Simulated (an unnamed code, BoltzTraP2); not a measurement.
**Carriers in Cd2SeS**

Aim: where do the bands of Cd2SeS have their extrema, how heavy are electrons and holes, and what Seebeck coefficient follows?

Main program and level: unnamed code; DFT PBEsol+D3(BJ), scalar-relativistic, plane waves, PAW.

## (1) Set-up

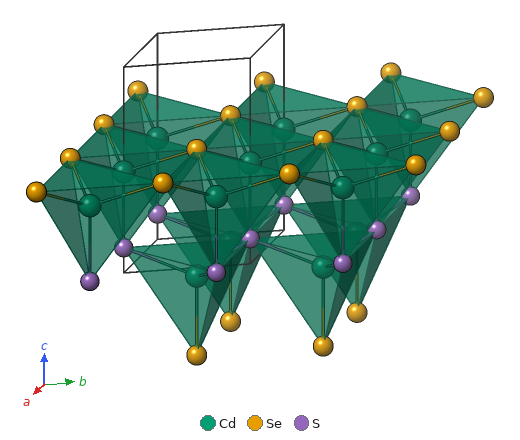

The starting structure, seen slightly off an axis (cadmium teal, selenium orange, sulfur purple). 2×2×1 cells are drawn. Some periodic images of atoms are drawn too.

## (2) A first look on a coarse mesh

A cheap first run: it tells metal from semiconductor and sets the mesh and the occupations of what follows.

The input, input.yaml:

```yaml
crystal:
  lattice:
    - [4.297652, 0.0, 0.0]
    - [-2.148826, 3.721876, 0.0]
    - [0.0, 0.0, 7.007873]
  atoms:
    - { symbol: Cd, position: [0.0, 0.0, 0.490227] }
    - { symbol: Cd, position: [0.333333, 0.666667, 0.009644] }
    - { symbol: Se, position: [0.333333, 0.666667, 0.625746] }
    - { symbol: S, position: [0.0, 0.0, 0.122382] }
kpoints:
  mp_grid: { grid: [6, 6, 4] }
hamiltonian:
  xc: pbesol
  dispersion: d3bj
scf:
  occupations: { method: gaussian, width: 0.1 }
output:
  forces: true
  stress: true
  eigenvalues: true
```

Command:

```console
$ dft run input.yaml --threads 2 --pin off --max-ram 5120MiB --backend cpu --events-out ev --progress --plain --runs-dir out
```

Numbers of over 12 decimals in the logs are rounded to 6 here.

The log of the run:

```text
Warning: the atoms were moved onto the symmetric positions of the space group found under crystal.symmetry.tolerance 1.0e-5 (fractional; no operation is sought that the atoms, as they stand in a round, miss by more than twice it, and no atom is moved by as much as it), and the run uses the moved positions. Before a round's move an operation carried an atom to 2.15e-6 Å from where it should land, the largest such dist [...]
Engine: dft, x86_64-unknown-linux-gnu
Pseudopotentials: kind: paw
Pseudopotential: Cd, paw, valence charge 20, recommended cutoff 420 eV (normal), Cd.paw
Pseudopotential: Se, paw, valence charge 16, recommended cutoff 420 eV (normal), Se.paw
Pseudopotential: S, paw, valence charge 6, recommended cutoff 420 eV (normal), S.paw
Functional definition: PBEsol
  exchange = pbesol_x
  correlation = pbesol_c
Crystal: 4 atoms, lattice volume = 112.093 Å³
Basis set: ecut = 420 eV, 2189 PW (Γ), exchange–correlation on 60×60×96 points (8 copies of the dense FFT grid, shifted against one another)
Bands: 38, of which v1, the nominal top of the filled ones, is band 31 counted from 1 (30 counted from 0)
Symmetry: 6 space group operations
Space group: P3m1 (ITA 156), of the structure as read, at distance tolerance 4.8e-5 Å
k-points: 24 of 144 (time reversal used)
Non-local potential: Cd, projectors of the file, l = 0: 3, l = 1: 2, l = 2: 2, l = 3: 1
Non-local potential: Se, projectors of the file, l = 0: 2, l = 1: 2, l = 2: 3, l = 3: 1
Non-local potential: S, projectors of the file, l = 0: 2, l = 1: 2, l = 2: 2
PAW form: soft (Blöchl's): semilocal exchange-correlation on the pseudo side does not see the compensation charge
PAW frozen core: Cd, regenerated for the run's functional, and the local potential with it (the file was generated under x = pbe(κ = 0.804, μ = 0.219515), c = pbe(β = 0.066725))
PAW frozen core: Se, regenerated for the run's functional, and the local potential with it (the file was generated under x = pbe(κ = 0.804, μ = 0.219515), c = pbe(β = 0.066725))
PAW frozen core: S, regenerated for the run's functional, and the local potential with it (the file was generated under x = pbe(κ = 0.804, μ = 0.219515), c = pbe(β = 0.066725))
PAW one-centre angular grid: Cd, 590 points (default); XC on 64 Gauss nodes
PAW one-centre angular grid: Se, 590 points (default); XC on 64 Gauss nodes
PAW one-centre angular grid: S, 110 points (default); XC on 64 Gauss nodes
Initial density: superposition of atomic densities (neutral atoms: chi_scale 0, normalization atom), corrected by the library's trained network
Initial wavefunctions: pseudopotential atomic-orbital guess
Functional: x = pbesol(κ = 0.804, μ = 0.123457), c = pbesol(β = 0.046)
SCF iter   1: F=—  HF=-22680.613931 eV  |F-HF|=—  |Δ(HF+E_count)|=         —  Δρ=4.71e-3  dr2=3.35e-2  ethr=1.77e-3  ⟨swp⟩=6.3  Hψ=3489  notcnv=0  defer=1
preconditioner: auto → Resta (q_TF=auto, 2.472 Å⁻¹)  ε∞=4.3  [insulator: Δε(μ)=0.515 eV  Ē_g=11.538 eV  σ=0.100 eV  W_gap=1.00  n_scr=34 (ndim 8)  ℏωp=21.0 eV  f_vac=0.184  D(μ)=0.00/eV (n_scr^D=0)  ε∞_Penn≈4.3]
SCF iter   2: F=—  HF=-22680.605352 eV  |F-HF|=—  |Δ(HF+E_count)|=   8.58e-3  Δρ=1.74e-3  dr2=5.45e-3  ethr=5.41e-5  ⟨swp⟩=2.9  Hψ=1710  notcnv=0  defer=2
SCF iter   3: F=—  HF=-22680.604146 eV  |F-HF|=—  |Δ(HF+E_count)|=   1.21e-3  Δρ=4.90e-4  dr2=3.75e-4  ethr=8.80e-6  ⟨swp⟩=2.0  Hψ=1254  notcnv=0
automatic band count: iteration 3 solves 37 bands in place of 38: the levels show a gap, and the empty bands left out lie too high to hold charge; the band table lists the bands solved (type scf.n_extra_bands for more)
SCF iter   4: F=—  HF=-22680.604241 eV  |F-HF|=—  |Δ(HF+E_count)|=   9.49e-5  Δρ=1.92e-4  dr2=6.34e-5  ethr=6.04e-7  ⟨swp⟩=2.0  Hψ=1289  notcnv=0
SCF iter   5: F=—  HF=-22680.604323 eV  |F-HF|=—  |Δ(HF+E_count)|=   8.16e-5  Δρ=6.48e-5  dr2=8.58e-6  ethr=1.02e-7  ⟨swp⟩=2.0  Hψ=1409  notcnv=0
SCF iter   6: F=—  HF=-22680.604336 eV  |F-HF|=—  |Δ(HF+E_count)|=   1.35e-5  Δρ=2.78e-5  dr2=1.10e-6  ethr=1.38e-8  ⟨swp⟩=2.0  Hψ=1410  notcnv=0
SCF iter   7: F=—  HF=-22680.604338 eV  |F-HF|=—  |Δ(HF+E_count)|=   1.54e-6  Δρ=1.21e-5  dr2=1.66e-7  ethr=1.77e-9  ⟨swp⟩=2.0  Hψ=1479  notcnv=0
SCF iter   8: F=-22680.604338 eV  HF=-22680.604338 eV  |F-HF|=3.63e-8  |Δ(HF+E_count)|=   2.94e-7  Δρ=2.97e-6  dr2=1.36e-8  ethr=1.61e-10  ⟨swp⟩=7.4  Hψ=3623  notcnv=0
SCF 1 converged in 8 iterations: F = -22680.604338 eV  dr2 = 1.36e-8
  greatest PAW one-centre occupation: 1.000 electrons in one spin orbital (limit 2), on the Cd atom at site 0 (counted from 0), in its partial waves of l = 0
SCF converged after 8 iterations
Free energy (F): -22680.604338 eV
Harris-Foulkes:  -22680.604338 eV  (|F-HF|=3.63e-8)
Internal energy: -22680.604338 eV  (E = F + TS)
E sigma→0 (E₀):  -22680.604338 eV
Entropy (-TS):   -0.000000 eV (-0.000 meV/atom)
Fermi energy:    6.682316 eV
--- Per-component energies (eV) ---
  E_band       = -1444.459719
  E_kinetic    = 1232.041588
  E_local      = -10818.579257  (includes V_loc(G=0)·N_el)
  E_nonlocal   = -490.354898
  E_hartree    = 5062.416966
  E_xc         = -548.205039
  E_vxc        = -624.665413  (∫ρ·V_xc dr)
  E_paw        = -10480.548187  (= ΣΔE_a)
  E_vpaw       = -867.738765  (= ΣTr[D̂ρ^β])
  E_aug_tail   = -0.000596  (compensation charges beyond the density's cutoff)
  E_ewald      = -6638.060532
  E_disp       = -1.068702  (pairwise vdW)
  E_core_change = 1.754319  (= ΣΔE_core)
  E_smearing   = -0.000000  (= −TS)
  E_closure    = 0.000000  (closes the sum)
  Σ components = -22680.604338   (vs F -22680.604338, Δ=0.00e0)
--- Forces (eV/Å), atoms counted from 1 ---
  atom   1  Cd     0.00000000    -0.00000000    -0.03366878
  atom   2  Cd     0.00000000     0.00000000     0.02664776
  atom   3  Se     0.00000000     0.00000000    -0.00135663
  atom   4  S      0.00000000    -0.00000000     0.00835315
  max |Σ_I F_I| component: 2.45e-5 eV/Å
--- Stress (GPa, compression-positive) ---
       -4.493425       0.000000       0.000000
        0.000000      -4.493425      -0.000000
        0.000000      -0.000000      -4.492938
  P = ⅓ Tr σ = -4.4933 GPa (-44.933 kbar)
--- Band table (eV; the first three rows and the last of 24) ---
  k-point 0: bands = [... 27 lower, 5.5178, 6.2339, 6.3962, 6.3962, 6.9566, 8.6442, 12.3700, 12.3700, ... 2 higher]
  k-point 1: bands = [... 27 lower, 5.5856, 5.5856, 6.3151, 6.3151, 7.9313, 8.7296, 12.1598, 12.4454, ... 2 higher]
  k-point 2: bands = [... 27 lower, 5.6727, 5.6727, 6.2148, 6.2148, 8.5458, 8.8315, 11.8762, 12.3476, ... 2 higher]
  k-point 23: bands = [... 27 lower, 3.9088, 4.2083, 5.1556, 5.3938, 10.1339, 10.1793, 11.9041, 12.0199, ... 2 higher]
```

It took 1.4 s on 2 threads of AMD EPYC 9R45, shared host; peak memory 0.44 GiB.

Reading the cycles: dr2 is the Hartree energy of the density residual (eV), the measure of convergence; HF is the Harris–Foulkes estimate of the energy, which meets the free energy F at convergence.

Numbers from this step:

| Property | Result |
| --- | --- |
| free energy | -22680.6043 eV |
| pressure | -4.493 GPa |
| energy per atom | -5670.1511 eV |
| volume per atom | 28.02 Å³ |
| VBM k | 0, 0, 0 |
| CBM k | 0, 0, 0 |
| gap on the ground-state mesh | 0.5604 eV |
| direct gap on the ground-state mesh | 0.5604 eV |

The cell starts stretched (-4.5 GPa), and the mesh shows a gap of 0.56 eV.

## (3) Relaxation, k-mesh 9×9×6

Gaps and masses hang on the geometry, which is therefore relaxed at this level first.

input.yaml, the sections that differ from step 2:

```yaml
kpoints:
  mp_grid: { grid: [9, 9, 6] }
scf:
  occupations: { method: gaussian, width: 0.02 }
relax:
  adjacent_minimum: "off"
  f_tol: 0.005
  max_steps: 80
  cell: { stress_tol: 0.05 }
# crystal, hamiltonian, output: as in step 2
```

The log of the run:

```text
[...]
Crystal: 4 atoms, lattice volume = 112.093 Å³
Basis set: ecut = 420 eV, 2189 PW (Γ), exchange–correlation on 60×60×96 points (8 copies of the dense FFT grid, shifted against one another)
Bands: 38, of which v1, the nominal top of the filled ones, is band 31 counted from 1 (30 counted from 0)
Symmetry: 6 space group operations
[...]
k-points: 62 of 486 (time reversal used)
[...]
SCF iter   1: F=—  HF=-22680.618190 eV  |F-HF|=—  |Δ(HF+E_count)|=         —  Δρ=4.77e-3  dr2=3.46e-2  ethr=1.77e-3  ⟨swp⟩=6.5  Hψ=9239  notcnv=0
[...]
SCF iter   8: F=-22680.608280 eV  HF=-22680.608280 eV  |F-HF|=3.70e-8  |Δ(HF+E_count)|=   3.15e-7  Δρ=3.01e-6  dr2=1.40e-8  ethr=1.61e-10  ⟨swp⟩=8.2  Hψ=10211  notcnv=0
SCF 1 converged in 8 iterations: F = -22680.608280 eV  dr2 = 1.40e-8
[...]
relax step   1: F+E_penalty+E_count = -22680.60828024 eV  Δ(F+E_penalty+E_count) = +0.000e0 eV  max|allowed force component| = 3.314e-2 eV/Å  Δτ_max = 0.0000 Å  P = -4.496 GPa  Ω = 112.093 Å³  (8 SCF iters, dr2 threshold 1.00e-7 eV, accepted)
Crystal: 4 atoms, lattice volume = 99.498 Å³
Basis set: ecut = 420 eV, 1943 PW (Γ), exchange–correlation on 60×60×96 points (8 copies of the dense FFT grid, shifted against one another)
[...]
iter 1 solved again at ethr=3.18e-5 eV; its pass at ethr=3.10e-3 eV (dr2=1.97e-2 eV) is discarded
[...]
SCF iter   7: F=-22680.739794 eV  HF=-22680.739794 eV  |F-HF|=8.39e-8  |Δ(HF+E_count)|=   1.44e-6  Δρ=6.47e-6  dr2=4.97e-8  ethr=6.45e-10  ⟨swp⟩=6.0  Hψ=9536  notcnv=0
SCF 2 converged in 7 iterations: F = -22680.739794 eV  dr2 = 4.97e-8
relax step   2: F+E_penalty+E_count = -22680.73979394 eV  Δ(F+E_penalty+E_count) = -1.315e-1 eV  max|allowed force component| = 2.143e-1 eV/Å  Δτ_max = 0.0113 Å  P = +1.859 GPa  Ω = 99.498 Å³  energy of the carried Pulay correction = +1.871e-3 eV  (7 SCF iters, dr2 threshold 4.00e-7 eV, accepted)
Crystal: 4 atoms, lattice volume = 102.802 Å³
Basis set: ecut = 420 eV, 1985 PW (Γ), exchange–correlation on 60×60×96 points (8 copies of the dense FFT grid, shifted against one another)
[...]
SCF iter   6: F=-22680.759106 eV  HF=-22680.759105 eV  |F-HF|=3.59e-7  |Δ(HF+E_count)|=   2.19e-6  Δρ=1.55e-5  dr2=3.83e-7  ethr=6.45e-10  ⟨swp⟩=6.0  Hψ=9861  notcnv=0
SCF 3 converged in 6 iterations: F = -22680.759106 eV  dr2 = 3.83e-7
relax step   3: F+E_penalty+E_count = -22680.75910581 eV  Δ(F+E_penalty+E_count) = -1.931e-2 eV  max|allowed force component| = 3.076e-2 eV/Å  Δτ_max = 0.0250 Å  P = -0.290 GPa  Ω = 102.802 Å³  energy of the carried Pulay correction = +1.359e-3 eV  (6 SCF iters, dr2 threshold 4.00e-7 eV, accepted)
[...]
relax step   4: F+E_penalty+E_count = -22680.75976202 eV  Δ(F+E_penalty+E_count) = -6.562e-4 eV  max|allowed force component| = 6.547e-3 eV/Å  Δτ_max = 0.0043 Å  P = -0.009 GPa  Ω = 102.312 Å³  energy of the carried Pulay correction = +1.434e-3 eV  (5 SCF iters, dr2 threshold 2.26e-7 eV, accepted)
[...]
relax step   5: F+E_penalty+E_count = -22680.75976744 eV  Δ(F+E_penalty+E_count) = -5.418e-6 eV  max|allowed force component| = 4.855e-4 eV/Å  Δτ_max = 0.0006 Å  P = -0.000 GPa  Ω = 102.300 Å³  energy of the carried Pulay correction = +1.435e-3 eV  (5 SCF iters, dr2 threshold 2.68e-9 eV, accepted)
[...]
SCF iter   6: F=-22680.758225 eV  HF=-22680.758225 eV  |F-HF|=0.00e0  |Δ(HF+E_count)|=  3.64e-11  Δρ=9.23e-8  dr2=9.55e-12  ethr=1.00e-12  ⟨swp⟩=4.2  Hψ=7884  notcnv=0
SCF 6 converged in 6 iterations: F = -22680.758225 eV  dr2 = 9.55e-12
relax step   6: F+E_penalty+E_count = -22680.75822522 eV  Δ(F+E_penalty+E_count) = +1.542e-3 eV  max|allowed force component| = 4.942e-4 eV/Å  Δτ_max = 0.0000 Å  P = +0.000 GPa  Ω = 102.300 Å³  stress off target by 2.49e-4 GPa  SCF on the basis re-selected at this cell (its energy is not comparable with the rows above)  (6 SCF iters)
basis re-selected at this cell: Δ(F+E_penalty+E_count) = +1.542e-3 eV, ΔP = +0.001 GPa vs the last step (what re-selecting the basis moved, of the pressure what is left beyond the Pulay correction that the steps carried, after the strain that the cell walked since its last selection, with what the two solves' SCF thresholds leave and, on support functions, any second-order correction that the steps lacked; it is no m [...]
SCF converged after 6 iterations
Free energy (F): -22680.758225 eV
[...]
Internal energy: -22680.758225 eV  (E = F + TS)
E sigma→0 (E₀):  -22680.758225 eV
Fermi energy:    8.065446 eV
[...]
--- Forces (eV/Å), atoms counted from 1 ---
  atom   1  Cd     0.00000000    -0.00000000     0.00027367
  atom   2  Cd     0.00000000     0.00000000     0.00041845
  atom   3  Se     0.00000000     0.00000000    -0.00019809
  atom   4  S      0.00000000    -0.00000000    -0.00049420
  max |Σ_I F_I| component: 1.74e-7 eV/Å
--- Stress (GPa, compression-positive) ---
        0.000187       0.000000       0.000000
        0.000000       0.000187      -0.000000
        0.000000      -0.000000       0.000249
  P = ⅓ Tr σ = 0.0002 GPa (0.002 kbar)
--- Band table (eV; the first three rows and the last of 62) ---
  k-point 0: bands = [... 27 lower, 6.6683, 7.4898, 7.7026, 7.7026, 8.4279, 10.0684, 13.6544, 13.6544, ... 3 higher]
  k-point 1: bands = [... 27 lower, 6.7061, 6.8409, 7.6560, 7.6560, 9.0175, 10.1165, 13.6684, 13.6856, ... 3 higher]
  k-point 2: bands = [... 27 lower, 6.7949, 6.7949, 7.5496, 7.5496, 9.7147, 10.2446, 13.2866, 13.7935, ... 3 higher]
  k-point 61: bands = [... 27 lower, 4.7515, 5.1620, 6.2135, 6.5104, 11.5811, 11.5993, 13.1335, 13.4725, ... 3 higher]
--- Relaxed structure (5 steps of the walk, 5 accepted, 1 SCFs on fresh bases) ---
  F+E_penalty+E_count = -22680.75822522 eV   max|allowed force component| = 4.942e-4 eV/Å   (the final SCF, on the basis selected at the relaxed cell)
  cell:  # Å, volume = 102.3002 Å³
    - [4.164999, 0.0, 0]
    - [-2.082500, 3.606995, 0]
    - [0, 0, 6.809514]
  atoms:
    - { symbol: Cd, position: [1.8503725900345806e-17, -2.7755575615628907e-17, 0.488234] }
    - { symbol: Cd, position: [0.333333, 0.666667, 0.010944] }
    - { symbol: Se, position: [0.333333, 0.666667, 0.627470] }
    - { symbol: S, position: [1.850372590034581e-17, -2.7755575615628904e-17, 0.121351] }
```

Run time: 20 s. Hardware: 2 threads; peak memory 0.59 GiB; 40 s of CPU time.

Step by step:

| step | energy less that of the first step (eV) | largest force component (eV/Å) | pressure (GPa) | volume (Å³) |
| --- | --- | --- | --- | --- |
| 1 | 0.0000 | 0.0331 | -4.50 | 112.09 |
| 2 | -0.1315 | 0.2143 | 1.86 | 99.50 |
| 3 | -0.1508 | 0.0308 | -0.29 | 102.80 |
| 4 | -0.1515 | 0.0065 | -0.01 | 102.31 |
| 5 | -0.1515 | 0.0005 | 0.00 | 102.30 |
| 6* | -0.1499 | 0.0005 | 0.00 | 102.30 |

Relaxation steps marked * repeat the geometry before them on a plane-wave basis chosen anew for their cell, so energy and pressure can jump there.

Forces are held to the 6 operations that the run works with; a distortion that breaks them can't arise in this run.

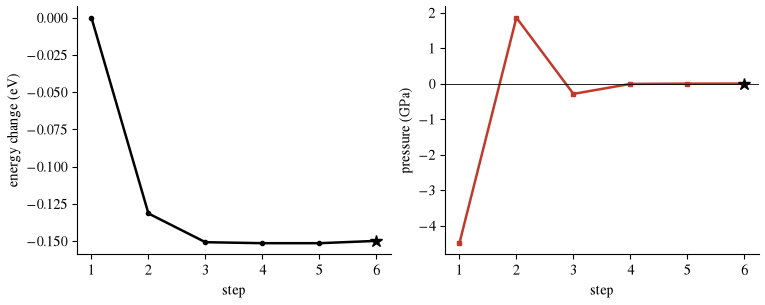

Energy and pressure along the relaxation. Stars mark steps on a basis chosen anew.

| conventional cell, symmetrised | before | after | change |
| --- | --- | --- | --- |
| a (Å) | 4.298 | 4.165 | -3.1 % |
| b (Å) | 4.298 | 4.165 | -3.1 % |
| c (Å) | 7.008 | 6.810 | -2.8 % |
| volume (Å³/atom) | 28.02 | 25.58 | -8.7 % |

The atoms that moved most (Å, as changes of fractional coordinates times the final cell):

| atom | dx | dy | dz | length |
| --- | --- | --- | --- | --- |
| Cd1 | 0.000 | 0.000 | -0.014 | 0.014 |
| Se3 | 0.000 | 0.000 | 0.012 | 0.012 |
| Cd2 | 0.000 | 0.000 | 0.009 | 0.009 |
| S4 | 0.000 | 0.000 | -0.007 | 0.007 |

This step gave:

| Property | Result |
| --- | --- |
| free energy | -22680.7582 eV |
| pressure | 2.08e-4 GPa |
| energy per atom | -5670.1896 eV |
| volume per atom | 25.58 Å³ |
| gap on the ground-state mesh | 0.7253 eV |
| direct gap on the ground-state mesh | 0.7253 eV |

The relaxation ends with a largest force component of 4.9e-4 eV/Å and a pressure of 0.00 GPa.

## (4) Relaxation, k-mesh 9×9×4

This relaxation starts from the cell in which the run before ended, with a plane-wave basis chosen for that cell.

input.yaml, the sections that differ from step 3:

```yaml
crystal:
  lattice:
    - [4.1649993141, 0.0, 0.0]
    - [-2.082499657, 3.6069952127, 0.0]
    - [0.0, 0.0, 6.8095140814]
  atoms:
    - { symbol: Cd, position: [0.0, 0.0, 0.4882339107] }
    - { symbol: Cd, position: [0.3333333333, 0.6666666667, 0.010944109] }
    - { symbol: Se, position: [0.3333333333, 0.6666666667, 0.6274700688] }
    - { symbol: S, position: [0.0, 0.0, 0.1213509115] }
kpoints:
  mp_grid: { grid: [9, 9, 4] }
# hamiltonian, scf, output, relax: as in step 3
```

The log of the run:

```text
[...]
Crystal: 4 atoms, lattice volume = 102.300 Å³
Basis set: ecut = 420 eV, 1985 PW (Γ), exchange–correlation on 60×60×96 points (8 copies of the dense FFT grid, shifted against one another)
Bands: 38, of which v1, the nominal top of the filled ones, is band 31 counted from 1 (30 counted from 0)
Symmetry: 6 space group operations
[...]
k-points: 43 of 324 (time reversal used)
[...]
cell:  # Å, volume = 102.3002 Å³
    - [4.164999, -2.8867437496703582e-11, 0.0]
    - [-2.082500, 3.606995, 0.0]
    - [0.0, 0.0, 6.8095140814]
  atoms:
    - { symbol: Cd, position: [0, -2.775557561562891e-17, 0.488234] }
    - { symbol: Cd, position: [0.333333, 0.666667, 0.010944] }
    - { symbol: Se, position: [0.333333, 0.666667, 0.627470] }
    - { symbol: S, position: [0, -2.775557561562891e-17, 0.121351] }
[key lines of the parts left out:]
SCF converged after 5 iterations
Free energy (F): -22680.757959 eV
Fermi energy:    8.065509 eV
P = ⅓ Tr σ = -0.0007 GPa (-0.007 kbar)
```

Elapsed: 4.5 s, on 2 threads; peak memory 0.53 GiB.

Little changed from the start: no atom moved by 0.005 Å and no cell edge by 0.1 %.

This step gave:

* free energy: -22680.7580 eV
* pressure: -7.40e-4 GPa
* energy per atom: -5670.1895 eV

(Continued in part 2 of 3.)

[Launcher and loader lines and one remark on files are left out of these logs.]

[Logs are printed without paths, hosts, clocks, repeated set-up lines and the standing remarks that a program may print on its own settings, such as how far it seeks lower states.]

[Hosts, paths, dates, database ids (printed as entryN), source tags and the programs' standing remarks are cut or masked in the printed files.]
